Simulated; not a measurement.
# C2H2BF: trial inputs and their diagnosis

Aim: try 3 inputs for C2H2BF as typed, read how each ends, and find what has to change.

Method: the settings change from run to run; program: unnamed code, Gaussian basis.

## Step 1: The relaxed structure

The geometry comes from an earlier relaxation with PBE0-D4 in a triple-zeta def2 set; it is a stationary point.

SMILES `FB1C=C1`, 6 atoms, charge 0, spin multiplicity 1.

Atoms are counted from 1 here; the program's logs count them from 0.

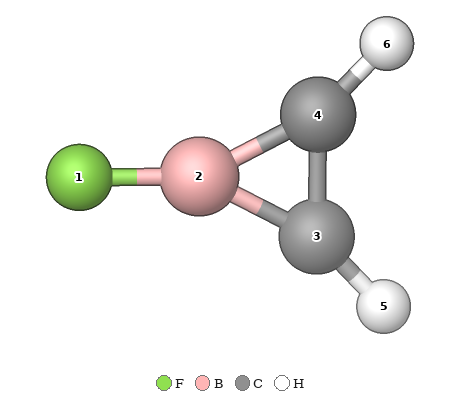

The geometry (fluorine green, boron pink, carbon grey, hydrogen white); atoms are numbered from 1 in the order of the file.

## Step 2: Try 1

File in.yaml:

```yaml
crystal:
  periodic: [false, false, false]
  atoms:
    - {symbol: F, position_ang: [-2.393062, -4.112660, 1.029775]}
    - {symbol: B, position_ang: [-0.957629, -1.675629, 0.405971]}
    - {symbol: C, position_ang: [1.735430, 0.077009, 0.212180]}
    - {symbol: C, position_ang: [-0.824789, 1.369747, -0.628400]}
    - {symbol: H, position_ang: [4.028272, 0.705774, 0.346228]}
    - {symbol: H, position_ang: [-1.495601, 3.494962, -1.467391]}
basis:
  gaussian: {orbitals: pcseg-2}
hamiltonian: {xc: {name: B2PLYP}}
accuracy: high
```

Command:

```sh
$ dft run in.yaml --threads 2 --pin off --events-out ev --progress --plain --max-ram 4352MiB
```

Output:

```text
Functional definition: B2PLYP
  name "B2PLYP"
  cite "Grimme, J. Chem. Phys. 124, 034108 (2006) doi:10.1063/1.2148954"
  cite "Becke, Phys. Rev. A 38, 3098 (1988) doi:10.1103/PhysRevA.38.3098"
  cite "Lee, Yang & Parr, Phys. Rev. B 37, 785 (1988) doi:10.1103/PhysRevB.37.785"
  parameter a = 0.53
  parameter c = 0.27
  exchange = (1 - a)*b88_x + a*exact_x
  correlation = (1 - c)*lyp_c + c*(mp2_os + mp2_ss)
2226 factors; integrals over basis functions are off by at most 2.2e-8 eV
mean field evaluation 1: about -5454.6116 eV, gradient 5.1e1 eV
mean field evaluation 2: about -5454.6067 eV, gradient 5.1e1 eV
mean field evaluation 4: about -5436.0524 eV, gradient 7.2e1 eV
mean field evaluation 8: about -5461.7946 eV, gradient 5.1e0 eV
mean field evaluation 16: about -5461.8550 eV, gradient 5.7e-2 eV
mean field evaluation 32: about -5461.8551 eV, gradient 9.3e-6 eV
mean field evaluation 64: about -5325.1243 eV, gradient 1.1e2 eV
mean field -5461.85507635 eV, -200.7194718775 hartree, gradient 6.7e-8 eV, S^2 0.000000; 5 other end points of the search recorded, 0 dependent functions left out; unrestricted orbitals would lower it
4 core orbitals not correlated: weight in the atoms' cores, before any rotation towards them, 1.000 or more for the frozen orbitals, at most 0.000 for the correlated occupied ones
reference -5461.85511004 eV, -200.7194731158 hartree; 10, 10 occupied and 134, 134 virtual orbitals, 2226 factors
second order -27.97300565 eV of doubles, -0.00000000 eV of singles
Total energy: -5469.40782157 eV, -200.9970301449 hartree
```

It took 8.5 s on 2 threads of AMD EPYC 7B13, shared host; peak memory 0.41 GiB.

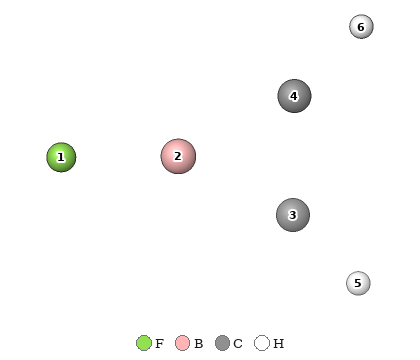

The geometry of this input.

Diagnosis: The run converged, but a converged run isn't a right one. The geometry is stretched to more than twice its size. The shortest distance is 2.38 Å (C4–H6), against 1.08 Å in the relaxed molecule. Its energy is no property of the relaxed molecule. Fix: use the relaxed coordinates.

## Step 3: Try 2

File in.yaml:

```yaml
crystal:
  periodic: [false, false, false]
  atoms:
    - {symbol: F, position_ang: [-1.090130, -1.952720, 0.288158]}
    - {symbol: B, position_ang: [-0.311693, -0.734756, 0.027772]}
    - {symbol: C, position_ang: [0.845525, 0.041677, 0.078968]}
    - {symbol: C, position_ang: [-0.361769, 0.632235, -0.252880]}
    - {symbol: H, position_ang: [1.808737, 0.204024, 0.109243]}
    - {symbol: H, position_ang: [-0.674441, 1.687321, -0.748771]}
basis:
  gaussian: {orbitals: def2-TZVPP}
hamiltonian: {xc: {name: HF}}
correlation: {method: mp2, frozen_orbitals: {F: 0}}
```

The command is unchanged.

Output:

```text
Functional definition: HF
  name "HF"
  cite "Fock, Z. Phys. 61, 126 (1930) doi:10.1007/BF01340294"
  parent pbe
  exchange = exact_x
  correlation = 0
Error: "frozen_orbitals" has no count for B
```

Wall time 0.1 s (2 threads of AMD EPYC 7B13, shared host).

Diagnosis: Refused before any calculation. Frozen orbitals are typed for one element alone, and the program wants a count for each. Its coordinates are also moved off the relaxed structure. Fix: leave frozen_orbitals out, or give every element a count that its core really has.

## Step 4: Try 3

File in.yaml:

```yaml
crystal:
  periodic: [false, false, false]
  atoms:
    - {symbol: F, position_ang: [-1.087755, -1.869391, 0.468079]}
    - {symbol: B, position_ang: [-0.435286, -0.761650, 0.184532]}
    - {symbol: C, position_ang: [0.788832, 0.035004, 0.096445]}
    - {symbol: C, position_ang: [-0.374904, 0.622612, -0.285636]}
    - {symbol: H, position_ang: [1.831033, 0.320806, 0.157376]}
    - {symbol: H, position_ang: [-0.679819, 1.588619, -0.666996]}
basis:
  gaussian: {orbitals: def2-TZVPD}
total_charge: 4
hamiltonian: {xc: {name: HSE06}, dispersion: d3bj}
scf: {lower_state_search: full}
output: {forces: true}
```

Launched as before.

Output:

```text
Functional definition: HSE06
  name "HSE06"
  cite "Heyd, Scuseria & Ernzerhof, J. Chem. Phys. 118, 8207 (2003) doi:10.1063/1.1564060"
  cite "Krukau, Vydrov, Izmaylov & Scuseria, J. Chem. Phys. 125, 224106 (2006) doi:10.1063/1.2404663"
  cite "Heyd & Scuseria, J. Chem. Phys. 120, 7274 (2004) doi:10.1063/1.1668634"
  cite "Ernzerhof & Perdew, J. Chem. Phys. 109, 3313 (1998) doi:10.1063/1.476928"
  cite "Perdew, Burke & Ernzerhof, Phys. Rev. Lett. 77, 3865 (1996) doi:10.1103/PhysRevLett.77.3865"
  parent pbe
  parameter a = 0.25
  parameter omega = 0.11/bohr
  # The whole range is PBE's own exchange, as in plane waves. The composition of these papers is wPBEh.
  exchange = pbe_x - a*pbe_x_sr(omega) + a*exact_x_sr(omega)
  correlation = pbe_c
812 factors; their error is unknown
97 factors; integrals over basis functions are off by at most 1.6e-6 eV
mean field evaluation 1: about -5360.3547 eV, gradient 1.5e2 eV
mean field evaluation 2: about -5015.1298 eV, gradient 2.5e2 eV
mean field evaluation 4: about -5381.9915 eV, gradient 8.7e1 eV
mean field evaluation 8: about -5398.4224 eV, gradient 4.7e-1 eV
mean field evaluation 16: about -5398.4031 eV, gradient 2.0e-2 eV
mean field evaluation 32: about -5260.3700 eV, gradient 1.4e2 eV
mean field -5398.40307434 eV, -198.3876538130 hartree, gradient 1.2e-5 eV, S^2 0.000000; 0 other end points of the search recorded, 0 dependent functions left out
the calculation of the forces begins
reference -5398.40310218 eV, -198.3876548360 hartree; 12, 12 occupied and 157, 157 virtual orbitals, 812 factors
Total energy: -5398.45393298 eV, -198.3895228335 hartree
Atom 0 at    -1.087755    -1.869391     0.468079 Å, force     1.461774     2.481785    -0.635260 eV/Å
Atom 1 at    -0.435286    -0.761650     0.184532 Å, force   -11.171343   -18.967545     4.855189 eV/Å
Atom 2 at     0.788832     0.035004     0.096445 Å, force     4.698791     5.407938    -1.152029 eV/Å
Atom 3 at    -0.374904     0.622612    -0.285636 Å, force     2.365443     6.586391    -1.918215 eV/Å
Atom 4 at     1.831033     0.320806     0.157376 Å, force     6.243118    -0.238759     1.040648 eV/Å
Atom 5 at    -0.679819     1.588619    -0.666996 Å, force    -3.597783     4.730189    -2.190333 eV/Å
Dipole moment:     0.984894     1.672162    -0.428023 e Å
```

Run time: 3 s. Hardware: 2 threads of AMD EPYC 7B13, shared host; peak memory 0.37 GiB.

**Diagnosis.** It ended without an error, which proves nothing about the input. The charge is far from anything that the molecule holds. It asks for charge +4; the species has 0. Its energy belongs to another ion. Cure: type the charge that the molecule really has.

## Step 5: How the tries ended

| try | level | ended | cause | time |
| --- | --- | --- | --- | --- |
| 1 | B2PLYP/pcseg-2 | converged | the geometry is stretched to more than twice its size | 8.5 s |
| 2 | MP2/def2-TZVPP | refused | frozen orbitals are typed for one element alone, and the program wants a count for each | 0.1 s |
| 3 | HSE06/def2-TZVPD | converged | the charge is far from anything that the molecule holds | 3 s |

**Reading.** 2 converged, 1 refused. A refusal costs next to no computing time. The dangerous case is the input that converges on a wrong geometry, charge, spin, basis or grid: often only a look at the input shows it.
